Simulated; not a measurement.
# Rb₂MnF₄: exchange against distance

Rb₂MnF₄, tetragonal, space group I4/mmm (No. 139); a = 4.200 Å and c = 13.770 Å. The couplings belong to the antiferromagnetic state, computed with PBEsol+U (a plane-wave cutoff of 420 eV and 8 × 8 × 4 k-points for the magnetic cell of 14 atoms), with U = 4 eV on Mn d; the moments are 4.19 μB on Mn, counted near the atoms alone. They come from small turns of the moments, whose directions were held while everything else could respond. J is defined by E = −Σ J(ij) e(i)·e(j), with unit vectors along the moments and each pair counted twice, so positive values favour parallel moments.

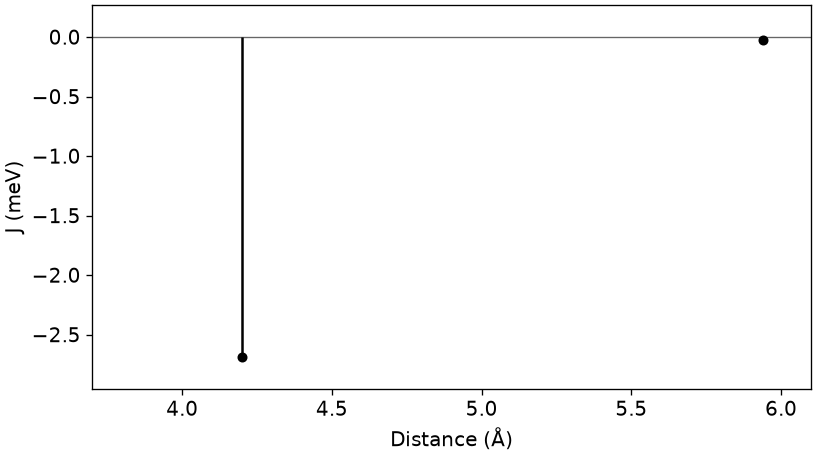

The strongest coupling, −2.69 meV, joins Mn–Mn pairs 4.20 Å apart (4 neighbours) and favours antiparallel moments. No pair farther apart than 4.20 Å has more than a tenth of the largest coupling. As a check, the couplings were set against total energies of other collinear orders: the costlier of the two lies 20.0 meV a magnetic atom above this state in self-consistent runs, and 21.5 meV by the couplings. The measured Néel temperature is about 38.4 K (arXiv:cond-mat/0504684). The cell is a computed one from the Materials Project, not a measured one.

Run times and hardware (PBEsol+U, spin-polarised, Rb2MnF4, cutoff 420 eV), all on 4 threads of Arm Neoverse V2, shared host:

| run | atoms | k-mesh | wall time |
| --- | --- | --- | --- |
| SCF | 7 | 8×8×8 | 17 s |
| SCF | 14 | 8×4×8 | 49 s |
| SCF, exchange couplings and bands, from a saved state | 14 | 8×8×4 | 65 min |

Each time is that of one step. Some steps read the files of earlier runs, which need not all be listed here.
